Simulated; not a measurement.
# Which transitions make the dielectric constant of HfO₂?

HfO₂ (space group Fm3̄m, No. 225), a = 5.115 Å. The response was computed with PBE, from independent transitions between the bands, on a mesh of 10 × 10 × 10 k-points, with Gaussian lines of 0.17 eV full width.

All transitions between bands add to the electrons' share of the dielectric constant, ε∞, each weighted by the inverse of its energy.

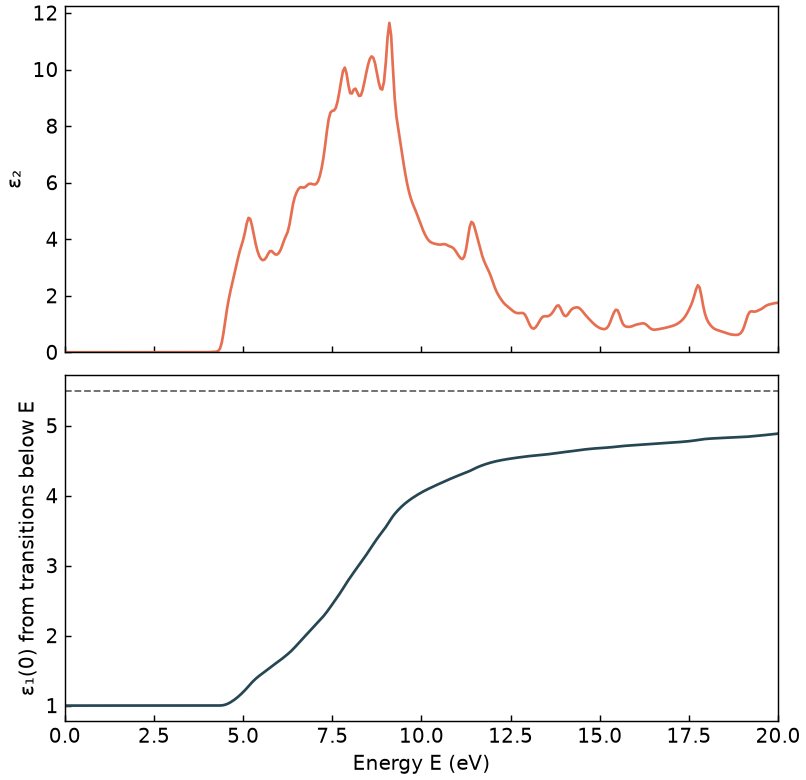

The lower curve adds up the transitions by ε₁(0) = 1 + (2/π) ∫ ε₂(E)/E dE, from zero to the energy on the axis. The dashed line marks where the run's own curve of ε₁ starts, 5.49. Half of what exceeds 1 is reached at 8.6 eV; transitions above 12 eV add 1.01. The integral ends at 4.89; the missing 0.61 belongs to transitions beyond the plot. Weighted with E instead of 1/E, the same integral counts electrons: up to 20 eV it comes to 7.9 electrons for each HfO₂.

Local fields, left out here, as a rule lower ε∞. Excitons are missing, so measured absorption is stronger near its onset. Since PBE tends to underestimate gaps, a measured ε∞ is probably lower. Spin–orbit coupling, sizeable for Hf, isn't included. As a pure bulk crystal this form is stable only at raised temperature.

Cost of the run (SCF and optical response, PBE, HfO2, 3 atoms, k-mesh 8×8×8, cutoff 420 eV, dense mesh 10×10×10): 9.6 s of wall time on 4 threads of Arm Neoverse V1, shared host.
